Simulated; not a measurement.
# Angle-resolved view of monolayer MgCr2S4, part 2 of 3

Aim: the bands that angle-resolved photoemission would see on monolayer MgCr2S4, and the vacuum level.

DFT, LDA, plane-wave PAW, default files, scalar-relativistic.

So far. Step 2 (The crystal that the slab is cut from): This run is spin-polarised, with a net moment of 6.00 μB a cell.

### 3. Relaxing the atoms

System of this step: MgCr2S4. The cell holds 7 atoms: 4 S, 2 Cr and 1 Mg. Cell: a = 3.508 Å, b = 3.508 Å, c = 23.658 Å, α = 90.0°, β = 90.0°, γ = 120.0°. It derives from MgCr2S4. How the cell was made: sheets cut from a layered crystal; 1 sheet. Regions: L1, 1 atom (1 S); L2, 1 atom (1 Cr); L3, 1 atom (1 S); mid, 1 atom (1 Mg); rest, 3 atoms (2 S and 1 Cr). Vacuum lies along c.

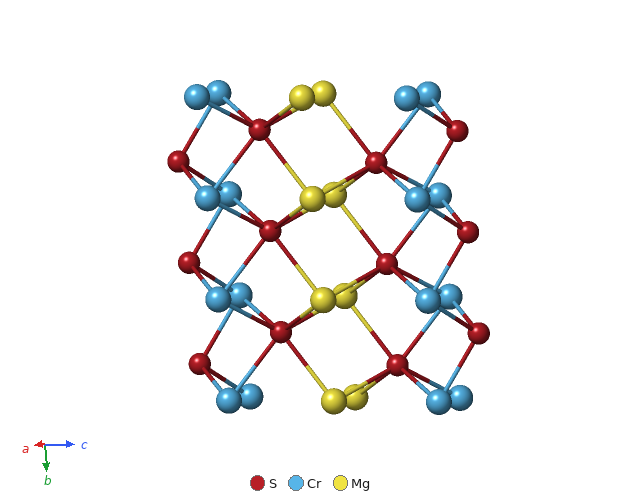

The cell of this step (sulfur red, chromium blue, magnesium yellow). 1×3×1 cells are drawn. Some periodic images of atoms are drawn too.

Levels and vacuum steps follow bond lengths, so the atoms are relaxed first. A dispersion term is on. Its parameters are those fitted for PBE, a rough choice beside LDA, which binds strongly by itself.

input.yaml

```yaml
crystal:
  lattice:
    - [3.50810816, 0.0, 0.0]
    - [-1.75405408, 3.038110786, 0.0]
    - [0.0, 0.0, 23.6581088513]
  atoms:
    - { symbol: S, position: [0.666666667, 0.333333333, 0.682983959] }
    - { symbol: Cr, position: [0.0, 0.0, 0.632588918], spin: 3.0 }
    - { symbol: S, position: [0.333333333, 0.666666667, 0.566942362] }
    - { symbol: Mg, position: [0.0, 0.0, 0.5] }
    - { symbol: S, position: [0.666666667, 0.333333333, 0.433057638] }
    - { symbol: Cr, position: [0.0, 0.0, 0.367411082], spin: 3.0 }
    - { symbol: S, position: [0.333333333, 0.666666667, 0.317016041] }
magnetization:
  spin_polarized: true
kpoints:
  mp_grid: { grid: [6, 6, 1] }
scf:
  occupations: { method: fermi_dirac, width: 0.02 }
  n_extra_bands: 8
hamiltonian:
  xc: lda
  pseudopotentials: { kind: paw }
  dispersion: d3bj
output:
  forces: true
  write_potential: true
  volumetric_format: []
relax:
  f_tol: 0.03
  max_steps: 45
```

Launch:

```
$ dft run input.yaml --threads 4 --pin off --max-ram 8192MiB --backend cpu --events-out ev --progress --plain --runs-dir out
```

Numbers of over 12 decimals in the logs are rounded to 6 here.

What it wrote:

```text
Warning: the band count 39 (scf.n_extra_bands) hosts the net moment |M| = 6.0000 μB (N_el = 62) but caps the reachable moment at 2·n_bands − N_el = 16.0000 μB, below the 41 bands that the automatic rule leaves for it — a moment growing past the seed, or the majority channel's smearing tail, pins there with fewer empty majority states than that count leaves; raise or omit scf.n_extra_bands unless the cap is intended
Warning: the engine holds no damping parameters fitted to this dispersion correction and functional, so the run takes those fitted to pbe (hamiltonian.dispersion, under Limitations)
[...]
Crystal: 7 atoms, lattice volume = 252.149 Å³
Basis set: ecut = 420 eV, 4897 PW (Γ)
Bands: 39, of which v1, the nominal top of the filled ones, is band 31 counted from 1 (30 counted from 0)
Symmetry: 12 space group operations
[...]
k-points: 7 of 36
[...]
Starting moments: Σ|m| = 6 μB on 2 of 7 sites
[...]
SCF iter   1: F=—  HF=-12036.106502 eV  |F-HF|=—  |Δ(HF+E_count)|=         —  Δρ=4.11e-2 (↑4.11e-2 ↓3.61e-2)  dr2=1.74e1  dr2_m=2.30e-1  M=6.000 μB ∫|m|=6.180 μB  β_m=0.30  ethr=3.10e-3  ⟨swp⟩=10.4  Hψ=2725  notcnv=0
[...]
SCF iter  12: F=-12033.161545 eV  HF=-12033.161545 eV  |F-HF|=7.91e-9  |Δ(HF+E_count)|=   1.88e-8  Δρ=9.29e-7 (↑9.29e-7 ↓5.69e-7)  dr2=8.34e-9  dr2_m=8.99e-11  M=6.000 μB ∫|m|=6.567 μB  ethr=3.37e-10  ⟨swp⟩=7.9  Hψ=3516  notcnv=0
WARN: dispersion: an atom stands within reach of a switch of its C6 between two reference coordination numbers of its element: through that C6 alone, e_disp changes by 0.025 eV or more while the distances to its neighbours run over a stretch of 0.05 Å that contains this geometry (sites counted from 0 in the run's list of atoms or, in a supercell that it derives, in that cell's: here a list of 7) — site 1 (Cr): coordination number 6.405 (about 6.08 to 6.73 with every neighbour 0.05 Å farther or nearer), switch near 6.223 between the references 10.619 (weight 1.00) and 1.827 (weight 0.00), e_disp changing by some 0.21 eV; [rest of the remark cut]
SCF 1 converged in 12 iterations: F = -12033.161545 eV  dr2 = 8.34e-9
[...]
relax step   1: F+E_penalty+E_count = -12033.16154467 eV  Δ(F+E_penalty+E_count) = +0.000e0 eV  max|allowed force component| = 8.379e-1 eV/Å  Δτ_max = 0.0000 Å  (12 SCF iters, dr2 threshold 2.25e-5 eV, accepted)
[...]
Starting moments: Σ|m| = 6 μB on 2 of 7 sites; this step starts from the density that it was given
[...]
iter 1 solved again at ethr=2.78e-4 eV; its pass at ethr=3.10e-3 eV (dr2=1.73e-1 eV) is discarded
[...]
SCF iter   7: F=-12033.359936 eV  HF=-12033.359937 eV  |F-HF|=1.39e-6  |Δ(HF+E_count)|=   2.51e-6  Δρ=1.01e-5 (↑1.01e-5 ↓6.92e-6)  dr2=3.31e-6  dr2_m=1.82e-8  M=6.000 μB ∫|m|=6.454 μB  ethr=1.83e-8  ⟨swp⟩=9.8  Hψ=4354  notcnv=0
SCF 2 converged in 7 iterations: F = -12033.359936 eV  dr2 = 3.31e-6
relax step   2: F+E_penalty+E_count = -12033.35993588 eV  Δ(F+E_penalty+E_count) = -1.984e-1 eV  max|allowed force component| = 1.666e-1 eV/Å  Δτ_max = 0.1960 Å  (7 SCF iters, dr2 threshold 4.39e-5 eV, accepted)
SCF iter   1: F=—  HF=-12033.372960 eV  |F-HF|=—  |Δ(HF+E_count)|=         —  Δρ=5.33e-3 (↑5.33e-3 ↓2.40e-3)  dr2=3.62e-2  dr2_m=2.60e-2  M=6.000 μB ∫|m|=6.430 μB  β_m=0.30  ethr=4.95e-4  ⟨swp⟩=5.3  Hψ=1623  notcnv=0  defer=16
[...]
SCF iter   8: F=-12033.377325 eV  HF=-12033.377326 eV  |F-HF|=2.24e-7  |Δ(HF+E_count)|=   1.99e-7  Δρ=4.61e-6 (↑4.61e-6 ↓3.36e-6)  dr2=2.55e-7  dr2_m=1.17e-9  M=6.000 μB ∫|m|=6.422 μB  ethr=3.45e-10  ⟨swp⟩=7.6  Hψ=4001  notcnv=0
SCF 3 converged in 8 iterations: F = -12033.377325 eV  dr2 = 2.55e-7
relax step   3: F+E_penalty+E_count = -12033.37732547 eV  Δ(F+E_penalty+E_count) = -1.739e-2 eV  max|allowed force component| = 1.516e-2 eV/Å  Δτ_max = 0.0756 Å  (8 SCF iters, dr2 threshold 1.74e-6 eV, accepted)
[...]
SCF iter   2: F=-12033.377326 eV  HF=-12033.377326 eV  |F-HF|=1.62e-8  |Δ(HF+E_count)|=   2.16e-8  Δρ=1.21e-6 (↑8.47e-7 ↓1.21e-6)  dr2=2.57e-8  dr2_m=3.49e-10  M=6.000 μB ∫|m|=6.422 μB  ethr=4.49e-11  ⟨swp⟩=7.0  Hψ=3481  notcnv=0
SCF 4 converged in 2 iterations: F = -12033.377326 eV  dr2 = 2.57e-8
relax step   4: F+E_penalty+E_count = -12033.37732566 eV  Δ(F+E_penalty+E_count) = -1.863e-7 eV  max|allowed force component| = 1.520e-2 eV/Å  Δτ_max = 0.0000 Å  (2 SCF iters, accepted)
NSCF: frozen V_eff on 7 k-points
the band table was solved once a step of the walk had ended and its energy, with any forces and stress, was formed, with the checks that follow a solve (2692 applications of the Hamiltonian). They found nothing against the state; the energy, forces and stress were not computed again (output.eigenvalues in the input reference)
WARN: The output density's exchange-correlation potential varies sharply where the density is thin. Do not read a vacuum level from v_tot or v_xc, or from such a field of the output density. On a cell that repeats whose density bears no net charge and no dipole along the vacuum's axis use v_es (v_loc + v_h of the components); under efield.dipole_correction with no amplitude use v_es + v_field, which holds any externa [...]
an SCF from antiferromagnetic starting moments (0.00, -3.00, 0.00, 0.00, 0.00, 3.00, 0.00 Bohr magnetons, atom by atom) was not made, so that it is not known whether that order lies lower: the deck asks for what bars it, or types moments that do (magnetization.spin_polarized, in the input reference, names some of the keys), or the run goes by scf.lower_state_search: light, the default, which as a rule tries one only behind a close that has lost an order of both signs, or on which an open d or half-filled 4f shell of a PAW file has lost a moment that was set nearer to Hund's than to what is left; [rest of the remark cut]
SCF converged after 2 iterations
Magnetization: 6.0000 μB (34.0000 up, 28.0000 down)
Absolute magnetization: 6.4215 μB (∫|ρ↑−ρ↓|, with the PAW one-centre terms)
[...]
Per-site moments (μB) at R_I (Å): [(-0.042687, 0.954003), (2.566428, 0.954003), (0.029547, 1.023722), (0.00677394, 1.041334), (0.029547, 1.023722), (2.566428, 0.954003), (-0.042687, 0.954003)]
Free energy (F): -12033.377326 eV
[...]
Internal energy: -12033.377326 eV  (E = F + TS)
E sigma→0 (E₀):  -12033.377326 eV
Fermi energy:    1.330792 eV
[...]
--- Forces (eV/Å), atoms counted from 1 ---
  atom   1  S      0.00000000     0.00000000     0.01298194
  atom   2  Cr    -0.00000000     0.00000000    -0.01520222
  atom   3  S      0.00000000     0.00000000    -0.00101849
  atom   4  Mg     0.00000000    -0.00000000     0.00000000
  atom   5  S     -0.00000000    -0.00000000     0.00101849
  atom   6  Cr     0.00000000    -0.00000000     0.01520222
  atom   7  S      0.00000000    -0.00000000    -0.01298194
  max |Σ_I F_I| component: 6.94e-18 eV/Å
--- Band table (eV; the first three rows and the last of 14) ---
  k-point 0 ↑: bands = [... 27 lower, -0.4699, -0.2270, -0.2270, -0.0397, -0.0397, 0.6937, 0.7062, 3.2152, ... 4 higher]
  k-point 1 ↑: bands = [... 27 lower, -0.5963, -0.1682, 0.2123, 0.2170, 0.3556, 0.9383, 0.9964, 2.3533, ... 4 higher]
  k-point 2 ↑: bands = [... 27 lower, -1.2317, -0.0448, 0.0352, 0.2290, 0.3159, 0.5187, 0.7316, 1.9952, ... 4 higher]
  k-point 6 ↓: bands = [... 27 lower, -0.9662, 2.1948, 2.2243, 2.3201, 2.3201, 2.8753, 2.8753, 3.3766, ... 4 higher]
--- Relaxed structure (4 steps of the walk, 4 accepted, 0 SCFs on fresh bases) ---
  F+E_penalty+E_count = -12033.37732566 eV   max|allowed force component| = 1.520e-2 eV/Å
  atoms:
    - { symbol: S, position: [0.666667, 0.333333, 0.671504] }
    - { symbol: Cr, position: [-8.347948821840722e-18, -2.385128234811631e-18, 0.624312] }
    - { symbol: S, position: [0.333333, 0.666667, 0.563692] }
    - { symbol: Mg, position: [0, 0, 0.500000] }
    - { symbol: S, position: [0.666667, 0.333333, 0.436308] }
    - { symbol: Cr, position: [8.347948821840722e-18, 2.385128234811631e-18, 0.375688] }
    - { symbol: S, position: [0.333333, 0.666667, 0.328496] }
```

Run time: 8.8 s. Hardware: 4 threads of Arm Neoverse V2, shared host; peak memory 0.65 GiB; 32 s of CPU time.

Step by step:

```csv
step,energy less that of the first step (eV),largest force component (eV/Å)
1,0.0000,0.8379
2,-0.1984,0.1666
3,-0.2158,0.0152
4,-0.2158,0.0152
```

Forces are held to the 12 operations that the run works with; a distortion that breaks them can't arise in this run.

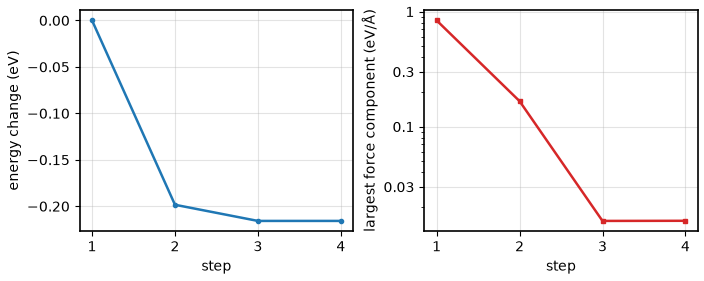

Energy and largest force along the relaxation.

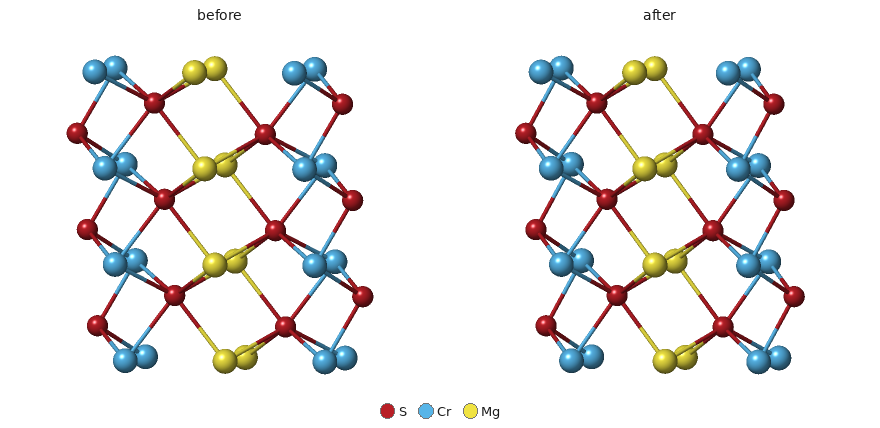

The structure before and after the relaxation, drawn at the same scale.

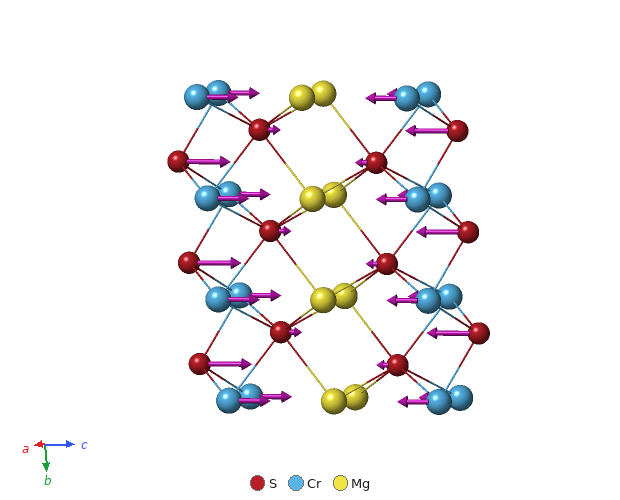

Displacements in the relaxation, exaggerated; the longest in the cell stands for 0.27 Å. 1×3×1 cells are drawn. Some periodic images of atoms are drawn too.

The atoms that moved most (Å):

| atom | dx | dy | dz | length |
| --- | --- | --- | --- | --- |
| S1 | 0.000 | 0.000 | -0.272 | 0.272 |
| S7 | 0.000 | 0.000 | 0.272 | 0.272 |
| Cr2 | 0.000 | 0.000 | -0.196 | 0.196 |
| Cr6 | 0.000 | 0.000 | 0.196 | 0.196 |
| S3 | 0.000 | 0.000 | -0.077 | 0.077 |
| S5 | 0.000 | 0.000 | 0.077 | 0.077 |

Final coordinates:

```cif
data_structure
_symmetry_space_group_name_H-M 'P 1'
_symmetry_Int_Tables_number 1
_cell_length_a 3.5081
_cell_length_b 3.5081
_cell_length_c 23.6581
_cell_angle_alpha 90.000
_cell_angle_beta 90.000
_cell_angle_gamma 120.000
_cell_volume 252.15
loop_
_atom_site_label
_atom_site_type_symbol
_atom_site_fract_x
_atom_site_fract_y
_atom_site_fract_z
_atom_site_occupancy
S1 S 0.66667 0.33333 0.67150 1
Cr2 Cr 0.00000 0.00000 0.62431 1
S3 S 0.33333 0.66667 0.56369 1
Mg4 Mg 0.00000 0.00000 0.50000 1
S5 S 0.66667 0.33333 0.43631 1
Cr6 Cr 0.00000 0.00000 0.37569 1
S7 S 0.33333 0.66667 0.32850 1
```

Numbers from this step:

```
free energy            : -12033.3773 eV
Fermi energy           : 1.331 eV
gap by band count      : 0.6547 eV
absolute magnetization : 6.421 μB
site moments           : -0.04269, 2.566, 0.02955, 0.006774, 0.02955, 2.566, -0.04269 μB
```

The relaxation ends 31 meV an atom lower, with a largest force component of 0.015 eV/Å.

### 4. Layer-resolved bands, DOS and potential

The main run: bands along the zone's path, the projected DOS and the planar potential.

input.yaml

```yaml
crystal:
  lattice:
    - [3.5081081601, 0.0, 0.0]
    - [-1.7540540801, 3.0381107859, 0.0]
    - [0.0, 0.0, 23.6581088513]
  atoms:
    - { symbol: S, position: [0.6666666667, 0.3333333333, 0.6715035001] }
    - { symbol: Cr, position: [0.0, 0.0, 0.6243124252], spin: 3.0 }
    - { symbol: S, position: [0.3333333333, 0.6666666667, 0.563692184] }
    - { symbol: Mg, position: [0.0, 0.0, 0.5] }
    - { symbol: S, position: [0.6666666667, 0.3333333333, 0.436307816] }
    - { symbol: Cr, position: [0.0, 0.0, 0.3756875748], spin: 3.0 }
    - { symbol: S, position: [0.3333333333, 0.6666666667, 0.3284964999] }
magnetization:
  spin_polarized: true
kpoints:
  mp_grid: { grid: [12, 12, 1] }
scf:
  occupations: { method: fermi_dirac, width: 0.02 }
  n_extra_bands: 8
hamiltonian:
  xc: lda
  pseudopotentials: { kind: paw }
output:
  forces: true
  write_potential: true
  volumetric_format: []
  efg: { contact_densities: true }
  dos:
    projected: true
    de: 0.05
    e_range: [-30, 12]
    method: { smearing: { sigma: 0.12, scheme: gaussian } }
  eigenstates:
    kpoints:
      - [0.33333333, 0.33333333, 0.0]
      - [0.31666667, 0.31666667, 0.0]
      - [0.3, 0.3, 0.0]
      - [0.28333333, 0.28333333, 0.0]
      - [0.26666667, 0.26666667, 0.0]
      - [0.25, 0.25, 0.0]
      # [... 40 more points ...]
      - [0.36666667, 0.26666667, 0.0]
      - [0.35, 0.3, 0.0]
    e_range: [-8.0, 6.0]
    unfold:
      supercell_matrix: [[1, 0, 0], [0, 1, 0], [0, 0, 1]]
      layers:
        axis: 3
        edges: [0.147941, 0.400234, 0.458391, 0.541609, 0.599766, 0.852059]
```

What it wrote:

```text
[...]
Crystal: 7 atoms, lattice volume = 252.149 Å³
Basis set: ecut = 420 eV, 4897 PW (Γ)
Bands: 39, of which v1, the nominal top of the filled ones, is band 31 counted from 1 (30 counted from 0)
Symmetry: 12 space group operations
[...]
k-points: 19 of 144
[...]
Starting moments: Σ|m| = 6 μB on 2 of 7 sites
[...]
SCF iter   1: F=—  HF=-12034.628741 eV  |F-HF|=—  |Δ(HF+E_count)|=         —  Δρ=4.26e-2 (↑4.26e-2 ↓3.51e-2)  dr2=1.72e1  dr2_m=2.51e-1  M=5.999 μB ∫|m|=6.120 μB  β_m=0.30  ethr=3.10e-3  ⟨swp⟩=11.2  Hψ=7847  notcnv=0
[...]
SCF iter  13: F=-12031.181488 eV  HF=-12031.181488 eV  |F-HF|=3.64e-11  |Δ(HF+E_count)|=   2.34e-7  Δρ=3.74e-8 (↑3.74e-8 ↓3.11e-8)  dr2=3.52e-11  dr2_m=4.00e-13  M=6.000 μB ∫|m|=6.420 μB  ethr=1.00e-12  ⟨swp⟩=6.2  Hψ=8213  notcnv=0
SCF 1 converged in 13 iterations: F = -12031.181488 eV  dr2 = 3.52e-11
[...]
SCF converged after 13 iterations
Magnetization: 6.0000 μB (34.0000 up, 28.0000 down)
Absolute magnetization: 6.4195 μB (∫|ρ↑−ρ↓|, with the PAW one-centre terms)
[...]
Per-site moments (μB) at R_I (Å): [(-0.042552, 0.954003), (2.565751, 0.954003), (0.030443, 1.023722), (0.0066262, 1.041334), (0.030443, 1.023722), (2.565751, 0.954003), (-0.042552, 0.954003)]
Free energy (F): -12031.181488 eV
[...]
Internal energy: -12031.181488 eV  (E = F + TS)
E sigma→0 (E₀):  -12031.181488 eV
Fermi energy:    1.331120 eV
[...]
--- Forces (eV/Å), atoms counted from 1 ---
  atom   1  S      0.00000000    -0.00000000     0.13633335
  atom   2  Cr     0.00000000    -0.00000000     0.06620331
  atom   3  S      0.00000000    -0.00000000     0.05218570
  atom   4  Mg     0.00000000    -0.00000000     0.00000000
  atom   5  S     -0.00000000     0.00000000    -0.05218570
  atom   6  Cr    -0.00000000     0.00000000    -0.06620331
  atom   7  S     -0.00000000     0.00000000    -0.13633335
  max |Σ_I F_I| component: 2.78e-17 eV/Å
[...]
atom   1  S  V_zz =    -3.983938   η = 0.0000   by run symmetry: allowed
[...]
atom   2  Cr V_zz =    -0.304098   η = 0.0000   by run symmetry: allowed
[...]
atom   3  S  V_zz =    -0.011494   η = 0.0000   by run symmetry: allowed
[...]
atom   4  Mg V_zz =    -0.464770   η = 0.0000   by run symmetry: allowed
[...]
atom   5  S  V_zz =    -0.011494   η = 0.0000   by run symmetry: allowed
[...]
atom   6  Cr V_zz =    -0.304098   η = 0.0000   by run symmetry: allowed
[...]
atom   7  S  V_zz =    -3.983938   η = 0.0000   by run symmetry: allowed
[...]
--- Band table (eV; the first three rows and the last of 38) ---
  k-point 0 ↑: bands = [... 27 lower, -0.4719, -0.2282, -0.2282, -0.0417, -0.0417, 0.6943, 0.7068, 3.2150, ... 4 higher]
  k-point 1 ↑: bands = [... 27 lower, -0.4726, -0.1369, -0.0055, 0.0000, 0.1439, 0.8518, 0.8862, 2.8590, ... 4 higher]
  k-point 2 ↑: bands = [... 27 lower, -0.5967, -0.1678, 0.2115, 0.2165, 0.3547, 0.9387, 0.9967, 2.3534, ... 4 higher]
  k-point 18 ↓: bands = [... 27 lower, -0.9670, 2.1945, 2.2241, 2.3201, 2.3201, 2.8751, 2.8751, 3.3765, ... 4 higher]
```

The job ended after 17 s (4 threads; peak memory 0.8 GiB; 67 s of CPU time).

This step gave:

```
free energy                                    : -12031.1815 eV
gap by band count                              : 0.6539 eV
absolute magnetization                         : 6.419 μB
site moments                                   : -0.04255, 2.566, 0.03044, 0.006626, 0.03044, 2.566, -0.04255 μB
share of occupied states in no projected shell : 0.0121 of the occupied states in the window
DOS at the Fermi level                         : 0.0019 states/eV/cell
```

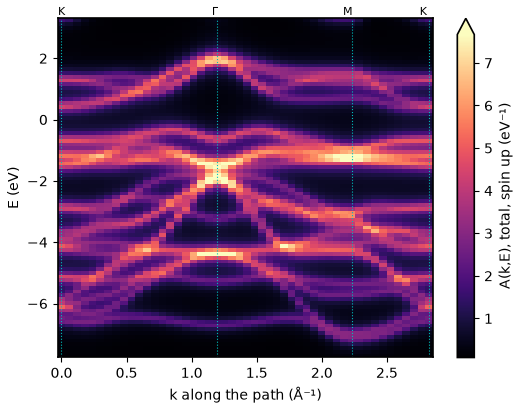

A(k,E), total, spin up over k along the path and E. Zero: Fermi level.

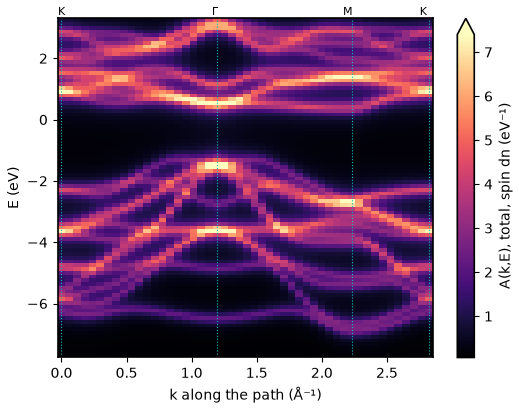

A(k,E), total, spin dn over k along the path and E. Zero: Fermi level.

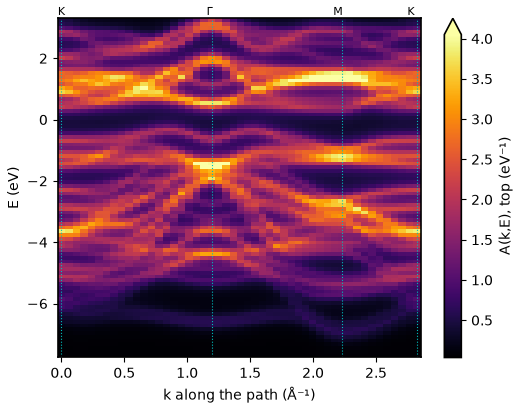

A(k,E), top over k along the path and E. Zero: Fermi level.

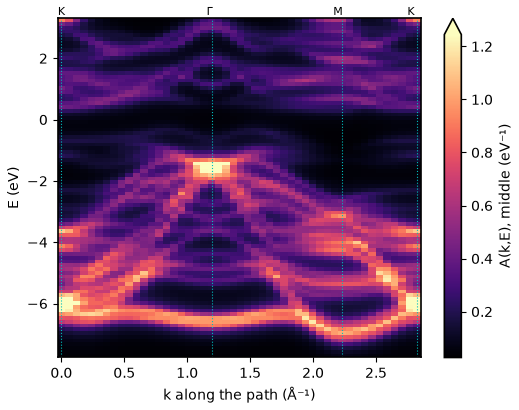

A(k,E), middle over k along the path and E. Zero: Fermi level.

(Continued in part 3 of 3.)

[Logs are printed without paths, hosts, clocks, repeated set-up lines and the standing remarks that a program may print on its own settings, such as how far it seeks lower states.]

[Hosts, paths, dates, database ids (printed as entryN), source tags and the programs' standing remarks are cut or masked in the printed files.]

[Maps of the electrostatic potential energy from the program leave out the sawtooth potential of an applied field or a dipole correction, so their vacuum need not be flat; work functions include it.]
